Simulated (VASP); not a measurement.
# Band-edge properties of ZrSe2, part 10 of 10

Wanted: where the band edges of ZrSe2 lie, how heavy the carriers are and how strain moves the gap. The start is a cell from a database of measured crystal structures.

VASP 6.6.1, plane waves and PAW; the level of theory is named at each step.

So far, least gap on mesh and path (eV): step 3 (bands on a dense mesh) 0.299; step 10 (bands of the strained cell, strain hydrostatic -0.5 %) 0.231; step 12 (bands of the strained cell, strain hydrostatic 0.5 %) 0.355; step 16 (bands of the strained cell, strain along x 0.5 %) 0.306; step 20 (bands of the strained cell) 0.302.

The database entry behind the starting cell differs from later determinations by our own check (c about 0.8 % long), so it need not match the best structure at ambient conditions.

## (24) Bands of the strained cell

Level of this step: PBE; plane waves and PAW (Zr_sv, Se) (VASP).

Input file INCAR:

```
SYSTEM = ZrSe2
PREC = Accurate
ENCUT = 400
EDIFF = 1E-06
NELM = 100
ISMEAR = 0
SIGMA = 0.02
LREAL = .FALSE.
ALGO = Normal
GGA = PE
NBANDS = 25
LASPH = .TRUE.
LORBIT = 11
LWAVE = .FALSE.
LCHARG = .FALSE.
KPAR = 4
ISIF = 2
```

Input file POSCAR:

```
ZrSe2
1.0
    3.7980000000      0.0000000000      0.0000000000
   -1.8990000000      3.2891640000      0.0000000000
    0.0000000000      0.0000000000      6.2229600000
Zr Se
1 2
Direct
    0.0000000000      0.0000000000      0.0000000000
    0.3333330000      0.6666670000      0.2536055676
    0.6666670000      0.3333330000      0.7463944324
```

Input file KPOINTS:

```
Automatic mesh
0
Gamma
8 8 6
0 0 0
```

Input file KPOINTS_OPT:

```
Line mode
16
Line-mode
Reciprocal
  0.00000000   0.00000000   0.00000000 GAMMA
  0.50000000   0.00000000   0.00000000 M

  0.50000000   0.00000000   0.00000000 M
  0.33333333   0.33333333   0.00000000 K

  0.33333333   0.33333333   0.00000000 K
  0.00000000   0.00000000   0.00000000 GAMMA

  0.00000000   0.00000000   0.00000000 GAMMA
  0.00000000   0.00000000   0.50000000 A

  0.00000000   0.00000000   0.50000000 A
  0.50000000   0.00000000   0.50000000 L

  0.50000000   0.00000000   0.50000000 L
  0.33333333   0.33333333   0.50000000 H

  0.33333333   0.33333333   0.50000000 H
  0.00000000   0.00000000   0.50000000 A

  0.50000000   0.00000000   0.50000000 L
  0.50000000   0.00000000   0.00000000 M

  0.33333333   0.33333333   0.00000000 K
  0.33333333   0.33333333   0.50000000 H
```

PAW data sets: Zr_sv and Se (PBE family, release 64).

Launch:

```bash
mpirun -np 4 vasp_std
```

The log of the run:

```text
[... set-up lines as in an earlier step ...]
 entering main loop
       N       E                     dE             d eps       ncg     rms          rms(c)
DAV:   1     0.129463886247E+03    0.12946E+03   -0.96691E+03  2500   0.714E+02
DAV:   2    -0.136113920810E+02   -0.14308E+03   -0.13804E+03  3094   0.198E+02
DAV:   3    -0.210766415429E+02   -0.74652E+01   -0.73911E+01  3881   0.396E+01
DAV:   4    -0.212258508118E+02   -0.14921E+00   -0.14905E+00  3293   0.480E+00
[...]
DAV:  11    -0.195765942855E+02    0.11587E-04   -0.38034E-05  3087   0.303E-02    0.250E-02
DAV:  12    -0.195766125811E+02   -0.18296E-04   -0.22715E-05  2693   0.229E-02    0.818E-03
DAV:  13    -0.195766135809E+02   -0.99982E-06   -0.12988E-06  3020   0.501E-03
   1 F= -.19576614E+02 E0= -.19576614E+02  d E =-.115363E-12
 Start KPOINTS_OPT (optional k-point list driver)
k-point batch [1-50\144]
       N       E                     dE             ncg
DAV:   1    -0.468612499201E+04   -0.27726E+05     2524
DAV:   2    -0.116802382507E+05   -0.69941E+04     3069
DAV:   3    -0.120493658232E+05   -0.36913E+03     3902
DAV:   4    -0.120570686509E+05   -0.77028E+01     3268
DAV:   5    -0.120571470383E+05   -0.78387E-01     3392
DAV:   6    -0.120571488679E+05   -0.18296E-02     3359
DAV:   7    -0.120571488928E+05   -0.24855E-04     3015
DAV:   8    -0.120571488935E+05   -0.71146E-06     2262
[...]
k-point batch [101-144\144]
       N       E                     dE             ncg
DAV:   1     0.405506736963E+03   -0.31790E+05     2248
DAV:   2    -0.573920039881E+04   -0.61447E+04     2781
DAV:   3    -0.604993905457E+04   -0.31074E+03     3394
DAV:   4    -0.605737553426E+04   -0.74365E+01     2879
DAV:   5    -0.605748089747E+04   -0.10536E+00     3003
DAV:   6    -0.605748161546E+04   -0.71799E-03     2885
DAV:   7    -0.605748163251E+04   -0.17048E-04     2678
DAV:   8    -0.605748163300E+04   -0.48966E-06     1963
```

Run time: 29 s. Hardware: 4 MPI ranks of Intel Xeon 6975P-C (Granite Rapids), shared host; peak memory 0.89 GiB; 88 s of CPU time.

From OUTCAR (step 24):

```text
  Total        0.1410741      0.1410741      0.5969765     -0.0000000     -0.0000000      0.0000000
  in kB        2.9075044      2.9075036     12.3035474     -0.0000000     -0.0000000      0.0000000
  external PRESSURE =       6.0395185 kB  Pullay stress =       0.0000000 kB

 POSITION                                       TOTAL-FORCE (eV/Angst)
 -----------------------------------------------------------------------------------
      0.00000      0.00000      0.00000         0.000000      0.000000      0.000000
     -0.00000      2.19278      1.57818        -0.000000      0.000000     -0.000286
      1.89900      1.09639      4.64478         0.000000     -0.000000      0.000286
 -----------------------------------------------------------------------------------
    total drift:                                0.000000      0.000000      0.000000

  FREE ENERGIE OF THE ION-ELECTRON SYSTEM (eV)
  ---------------------------------------------------
  free  energy   TOTEN  =       -19.5766135809 eV

  energy  without entropy=      -19.5766135809  energy(sigma->0) =      -19.57661358

[... 2 parts as in an earlier step ...]

[... 1 further part left out ...]
[key lines of the parts left out:]
E-fermi :   4.2877
```

The run ends at a pressure of 0.60 GPa, with forces up to 2.9e-4 eV/Å.

## (25) Deformation of the gap

This step: gap under strain, PBE; plane waves and PAW (VASP 6.6.1).

The slopes are differences of the gaps above.

This step runs nothing: it gathers the runs above.

Linear strain along the axis, or along all three; slopes differ where strain splits an edge or moves it to another point. Gap under strain:

| strain | gap at -0.5 % (eV) | gap unstrained (eV) | gap at +0.5 % (eV) | slope under compression (eV per unit strain) | slope under tension (eV per unit strain) |
| --- | --- | --- | --- | --- | --- |
| hydrostatic | 0.2312 | 0.296 | 0.355 | 12.96 | 11.8 |
| along x | 0.2711 | 0.296 | 0.3059 | 4.98 | 1.98 |
| along y | 0.2755 | 0.296 | 0.3016 | 4.1 | 1.12 |
| along z | 0.2635 | 0.296 | 0.326 | 6.5 | 6 |

## (26) Orbitals for bands with HSE06

This step: PBE; plane waves and PAW (Zr_sv, Se) (VASP 6.6.1).

The hybrid starts from PBE orbitals, which saves many expensive cycles.

Input file INCAR:

```
SYSTEM = ZrSe2
PREC = Accurate
ENCUT = 400
EDIFF = 1E-05
NELM = 100
ISMEAR = 0
SIGMA = 0.02
LREAL = .FALSE.
ALGO = Normal
GGA = PE
NBANDS = 18
LASPH = .TRUE.
LORBIT = 11
LWAVE = .TRUE.
LCHARG = .FALSE.
KPAR = 4
```

Input file POSCAR:

```
ZrSe2
1.0
    3.7980000000      0.0000000000      0.0000000000
   -1.8990000000      3.2891640000      0.0000000000
    0.0000000000      0.0000000000      6.1920000000
Zr Se
1 2
Direct
    0.0000000000      0.0000000000      0.0000000000
    0.3333330000      0.6666670000      0.2546983659
    0.6666670000      0.3333330000      0.7453016341
```

Input file KPOINTS:

```
Automatic mesh
0
Gamma
4 4 4
0 0 0
```

Launch:

```bash
mpirun -np 4 vasp_std
```

The log of the run:

```text
[... set-up lines as in an earlier step ...]
 entering main loop
       N       E                     dE             d eps       ncg     rms          rms(c)
DAV:   1     0.142172178948E+03    0.14217E+03   -0.10152E+04   468   0.984E+02
DAV:   2    -0.133405694040E+02   -0.15551E+03   -0.15371E+03   640   0.252E+02
DAV:   3    -0.209427887173E+02   -0.76022E+01   -0.75765E+01   736   0.508E+01
DAV:   4    -0.211770582379E+02   -0.23427E+00   -0.23417E+00   686   0.720E+00
DAV:   5    -0.211786826408E+02   -0.16244E-02   -0.16241E-02   660   0.652E-01    0.128E+01
DAV:   6    -0.195299431307E+02    0.16487E+01   -0.53728E+00   540   0.130E+01    0.511E+00
DAV:   7    -0.194712575979E+02    0.58686E-01   -0.43739E-01   602   0.368E+00    0.252E+00
DAV:   8    -0.194688975018E+02    0.23601E-02   -0.90522E-02   602   0.177E+00    0.478E-01
DAV:   9    -0.194701307957E+02   -0.12333E-02   -0.99961E-03   518   0.679E-01    0.245E-01
DAV:  10    -0.194704354541E+02   -0.30466E-03   -0.94338E-04   716   0.226E-01    0.792E-02
DAV:  11    -0.194704281588E+02    0.72953E-05   -0.37458E-05   584   0.345E-02
   1 F= -.19470428E+02 E0= -.19470428E+02  d E =-.213031E-17
 writing wavefunctions
```

Run time: 4 s. Hardware: 4 MPI ranks; peak memory 0.65 GiB; 11 s of CPU time.

OUTCAR, selected parts (step 26):

```text
   k-points           NKPTS =     13   k-points in BZ     NKDIM =     13   number of bands    NBANDS=     18

   NELECT =      24.0000    total number of electrons

 E-fermi :   4.4387

 k-point     1 :       0.0000    0.0000    0.0000
  band No.  band energies     occupation
    ...
      8       1.6335      2.00000
      9       1.6335      2.00000
     10       4.2522      2.00000
     11       4.2522      2.00000
     12       4.3025      2.00000
     13       5.2882      0.00000
     14       5.2882      0.00000
     15       5.7203      0.00000
     16       8.4430      0.00000
     17       8.4430      0.00000
    ...

  Total        0.5336034      0.5336033      0.5945301      0.0000000      0.0000000      0.0000000
  in kB       11.0524298     11.0524265     12.3143921      0.0000000      0.0000000      0.0000000
  external PRESSURE =      11.4730828 kB  Pullay stress =       0.0000000 kB

 POSITION                                       TOTAL-FORCE (eV/Angst)
 -----------------------------------------------------------------------------------
      0.00000      0.00000      0.00000        -0.000000      0.000000      0.000000
     -0.00000      2.19278      1.57709         0.000000     -0.000000     -0.033690
      1.89900      1.09639      4.61491        -0.000000      0.000000      0.033690
 -----------------------------------------------------------------------------------
    total drift:                               -0.000000      0.000000      0.000000

  FREE ENERGIE OF THE ION-ELECTRON SYSTEM (eV)
  ---------------------------------------------------
  free  energy   TOTEN  =       -19.4704281588 eV

  energy  without entropy=      -19.4704281588  energy(sigma->0) =      -19.47042816

[... 6 parts as in an earlier step ...]

[... 10 further parts left out ...]
```

A gap read on the k-mesh alone can miss the band edges.

Numbers from this step:

```
SCF cycles                     : 11
bands                          : 18
irreducible k-points           : 13
free energy (TOTEN)            : -19.47 eV
Fermi energy                   : 4.439 eV
pressure                       : 1.147 GPa
valence top at k               : 0, 0, 0
gap on the k-mesh              : 0.2514 eV
least direct gap on the k-mesh : 0.9857 eV
```

## (27) Bands with HSE06

This step: HSE06; plane waves and PAW (Zr_sv, Se) (VASP 6.6.1).

A quarter of screened exact exchange corrects much of the semilocal gap error; its cost forces a coarser mesh.

Input file INCAR:

```
SYSTEM = ZrSe2
PREC = Accurate
ENCUT = 400
EDIFF = 1E-06
NELM = 100
ISMEAR = 0
SIGMA = 0.02
LREAL = .FALSE.
ALGO = Normal
LHFCALC = .TRUE.
AEXX = 0.25
GGA = PE
HFSCREEN = 0.2
LASPH = .TRUE.
NBANDS = 18
PRECFOCK = Fast
LORBIT = 11
LWAVE = .FALSE.
LCHARG = .FALSE.
KPAR = 4
ISIF = 2
```

POSCAR is that of step 26.

KPOINTS is that of step 26.

Edit KPOINTS_OPT of step 24 so:

```diff
@@ -1,3 +1,3 @@
 Line mode
-16
+8
 Line-mode
```

The WAVECAR or CHGCAR of an earlier step is read.

Launch:

```bash
mpirun -np 4 vasp_std
```

The log of the run:

```text
[banner, memory and clock lines left out]
running    4 mpi-ranks, on    1 nodes
 distrk:  each k-point on    1 cores,    4 groups
 distr:  one band on    1 cores,    1 groups

 POSCAR found type information on POSCAR ZrSe
 POSCAR found :  2 types and       3 ions
 LDA part: xc-table for (Slater+PW92), standard interpolation
 found WAVECAR, reading the header
 POSCAR, INCAR and KPOINTS ok, starting setup
 FFT: planning ... GRIDC
 FFT: planning ... GRID_SOFT
 FFT: planning ... GRID
 reading WAVECAR
 the WAVECAR file was read successfully
 initial charge from wavefunction
 entering main loop
       N       E                     dE             d eps       ncg     rms          rms(c)
DAV:   1    -0.233630366966E+02   -0.23363E+02   -0.11962E+00   488   0.620E+00    0.290E+00
DAV:   2    -0.233223247333E+02    0.40712E-01   -0.97941E-02   478   0.235E+00    0.175E+00
DAV:   3    -0.233228797625E+02   -0.55503E-03   -0.40595E-02   548   0.108E+00    0.107E+00
DAV:   4    -0.233226031884E+02    0.27657E-03   -0.29815E-03   606   0.365E-01    0.590E-01
DAV:   5    -0.233220975516E+02    0.50564E-03   -0.18942E-03   516   0.224E-01    0.299E-01
DAV:   6    -0.233221199721E+02   -0.22421E-04   -0.32476E-04   534   0.926E-02    0.150E-01
DAV:   7    -0.233220905119E+02    0.29460E-04   -0.42425E-05   524   0.415E-02    0.841E-02
DAV:   8    -0.233220884533E+02    0.20586E-05   -0.15225E-05   580   0.235E-02    0.443E-02
DAV:   9    -0.233220881216E+02    0.33170E-06   -0.18922E-06   448   0.114E-02
   1 F= -.23322088E+02 E0= -.23322088E+02  d E =-.240353E-16
 Start KPOINTS_OPT (optional k-point list driver)
k-point batch [1-13\72]
       N       E                     dE             ncg
DAV:   1    -0.113337727449E+04   -0.74532E+04      468
DAV:   2    -0.342608384715E+04   -0.22927E+04      612
DAV:   3    -0.362415176412E+04   -0.19807E+03      760
DAV:   4    -0.363025136113E+04   -0.60996E+01      638
DAV:   5    -0.363044212115E+04   -0.19076E+00      724
DAV:   6    -0.363044841467E+04   -0.62935E-02      720
DAV:   7    -0.363044854660E+04   -0.13193E-03      710
DAV:   8    -0.363044854929E+04   -0.26881E-05      534
DAV:   9    -0.363044854938E+04   -0.90259E-07      492
[...]
k-point batch [66-72\72]
       N       E                     dE             ncg
DAV:   1     0.355611001292E+04   -0.61256E+04      260
DAV:   2     0.244415509896E+04   -0.11120E+04      290
DAV:   3     0.235424291488E+04   -0.89912E+02      398
DAV:   4     0.235112398030E+04   -0.31189E+01      342
DAV:   5     0.235103493232E+04   -0.89048E-01      360
DAV:   6     0.235103254286E+04   -0.23895E-02      350
DAV:   7     0.235103249032E+04   -0.52545E-04      382
DAV:   8     0.235103248913E+04   -0.11843E-05      278
DAV:   9     0.235103248909E+04   -0.41425E-07      244
```

Wall time 8.3 min (4 MPI ranks); peak memory 1.1 GiB.

Parts of OUTCAR (step 27):

```text
   k-points           NKPTS =     13   k-points in BZ     NKDIM =     64   number of bands    NBANDS=     18

   NELECT =      24.0000    total number of electrons

  exchange ACFDT corr.  =         0.00000000  see jH, gK, PRB 81, 115126

 E-fermi :   3.9553

 k-point     1 :       0.0000    0.0000    0.0000
  band No.  band energies     occupation
    ...
      8       0.8550      2.00000
      9       0.8551      2.00000
     10       3.7640      2.00000
     11       3.7640      2.00000
     12       3.8464      2.00000
     13       5.6313      0.00000
     14       5.6313      0.00000
     15       6.1323      0.00000
     16       8.8363      0.00000
     17       8.8363      0.00000
    ...

  Total       -0.1347151     -0.1347151     -0.2377631     -0.0000000     -0.0000000      0.0000000
  in kB       -2.7903300     -2.7903292     -4.9247425     -0.0000000     -0.0000000      0.0000000
  external PRESSURE =      -3.5018005 kB  Pullay stress =       0.0000000 kB

 POSITION                                       TOTAL-FORCE (eV/Angst)
 -----------------------------------------------------------------------------------
      0.00000      0.00000      0.00000        -0.000000      0.000000      0.000000
     -0.00000      2.19278      1.57709        -0.000000      0.000000     -0.306385
      1.89900      1.09639      4.61491         0.000000      0.000000      0.306385
 -----------------------------------------------------------------------------------
    total drift:                               -0.000000      0.000001      0.000000

  FREE ENERGIE OF THE ION-ELECTRON SYSTEM (eV)
  ---------------------------------------------------
  free  energy   TOTEN  =       -23.3220881216 eV

  energy  without entropy=      -23.3220881216  energy(sigma->0) =      -23.32208812

[... 7 parts as in an earlier step ...]

[... 9 further parts left out ...]
```

The k-mesh is coarse for exact exchange; levels may shift by about 0.1 eV on a finer one. The PAW data sets were made with PBE, which is usual practice but a small mismatch for other functionals.

Numbers from this step:

* SCF cycles: 9
* free energy (TOTEN): -23.32 eV
* Fermi energy: 3.955 eV
* pressure: -0.3502 GPa
* least gap on mesh and path: 0.9514 eV
* least direct gap on mesh and path: 1.785 eV

The electronic bands at the labelled points (eV, zero at the valence-band top; v1 is the highest filled band, c1 the lowest empty one):

| point | v4 | v3 | v2 | v1 | c1 | c2 | c3 | c4 |
| --- | --- | --- | --- | --- | --- | --- | --- | --- |
| Γ | -2.99 | -0.08 | -0.08 | 0.00 | 1.79 | 1.79 | 2.29 | 4.99 |
| M | -2.95 | -2.78 | -2.45 | -1.56 | 1.14 | 3.42 | 3.82 | 5.62 |
| K | -3.94 | -2.60 | -2.60 | -2.04 | 2.53 | 3.43 | 3.43 | 4.81 |
| Γ | -2.99 | -0.08 | -0.08 | 0.00 | 1.79 | 1.79 | 2.29 | 4.99 |
| A | -2.93 | -2.31 | -0.28 | -0.28 | 1.75 | 1.75 | 2.71 | 5.44 |
| L | -2.99 | -2.84 | -1.20 | -1.14 | 0.95 | 3.41 | 3.80 | 5.22 |
| H | -3.73 | -2.73 | -2.26 | -2.26 | 2.61 | 2.99 | 2.99 | 5.67 |
| A | -2.93 | -2.31 | -0.28 | -0.28 | 1.75 | 1.75 | 2.71 | 5.44 |
| jump to L | -2.99 | -2.84 | -1.20 | -1.14 | 0.95 | 3.41 | 3.80 | 5.22 |
| M | -2.95 | -2.78 | -2.45 | -1.56 | 1.14 | 3.42 | 3.82 | 5.62 |
| jump to K | -3.94 | -2.60 | -2.60 | -2.04 | 2.53 | 3.43 | 3.43 | 4.81 |
| H | -3.73 | -2.73 | -2.26 | -2.26 | 2.61 | 2.99 | 2.99 | 5.67 |

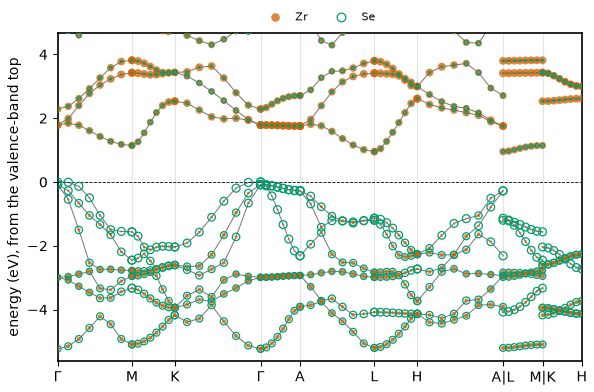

Electronic bands along the path; dots are coloured as in the legend, and their area grows with the weight.

Force by atom:

| atom | x (eV/Å) | y (eV/Å) | z (eV/Å) | size |
| --- | --- | --- | --- | --- |
| Zr1 | 0.000 | 0.000 | 0.000 | 0.000 |
| Se2 | 0.000 | 0.000 | -0.306 | 0.306 |
| Se3 | 0.000 | 0.000 | 0.306 | 0.306 |

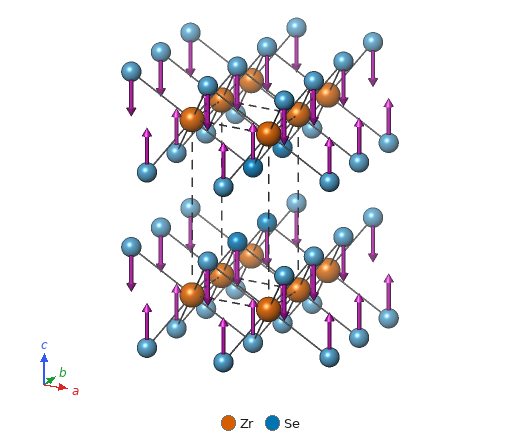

Force as arrows, the longest 0.306 eV/Å. 1×2×1 cells are drawn. Some periodic images of atoms are drawn too.

## (28) Results

- gap, PBE: 0.299 eV
- gap with spin-orbit coupling: 0.161 eV
- gap, HSE06 without spin-orbit coupling: 0.951 eV
- electron masses, over edge bands and x, y, z, with spin-orbit coupling: 0.28 to 0.95 electron masses
- hole masses, over edge bands and x, y, z, with spin-orbit coupling: 0.15 to 2.0 electron masses
- mean electronic dielectric constant: 13.5

What this shows: In this P-3m1 structure, which need not be the stable phase, the PBE gap is 0.30 eV and indirect; the smallest direct gap is 1.04 eV. Spin-orbit coupling changes the gap by -0.14 eV. HSE06, on a coarser mesh, gives 0.95 eV, 0.65 eV more. The two step lengths give masses within 9 % of each other, so the edges are near parabolic along x, y and z; other directions were not tested. An edge lies off the Cartesian axes of reciprocal space, where x, y and z need not be principal axes, so masses along them can mix longitudinal and transverse values. Stretching all axes by 0.5 % moves the gap by +59 meV. Where a small direct gap sets a mass, a semilocal functional that makes the gap too small makes the mass too light; phonons, excitons and temperature are left out.

Calculation against experiment:

| quantity | measured | PBE | PBE, spin-orbit coupling | HSE06 |
| --- | --- | --- | --- | --- |
| band gap (least gap) (eV) | 1.2 | 0.30 (-0.90 eV) | 0.16 (-1.04 eV) | 0.95 (-0.25 eV) |

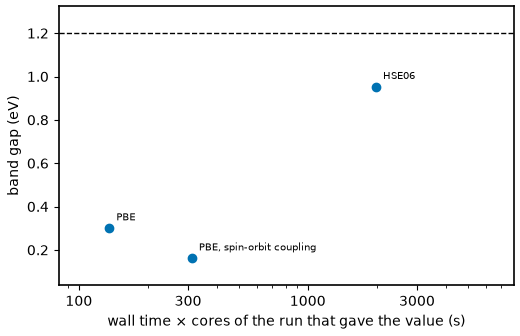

The band gap by level, against the cost of each run; the dashed line is the measured value.

Measured values from arxiv:2210.12074 (2022).

How well it matches: For the band gap, of the levels listed nearest comes HSE06 (-0.25 eV, fair agreement) and farthest PBE, spin-orbit coupling (-1.04 eV, a clear miss). Zero-point and thermal motion shift the measured gap.

[Lines on the potential files, build, host, timing and source positions are cut from VASP's logs without a mark.]

[Logs are printed without paths, hosts, clocks, repeated set-up lines and the standing remarks that a program may print on its own settings, such as how far it seeks lower states.]

[Hosts, paths, dates, database ids (printed as entryN), source tags and the programs' standing remarks are cut or masked in the printed files.]

[In band tables of VASP the shares of atoms and orbitals are scaled to a sum of 1 inside the atoms' spheres.]
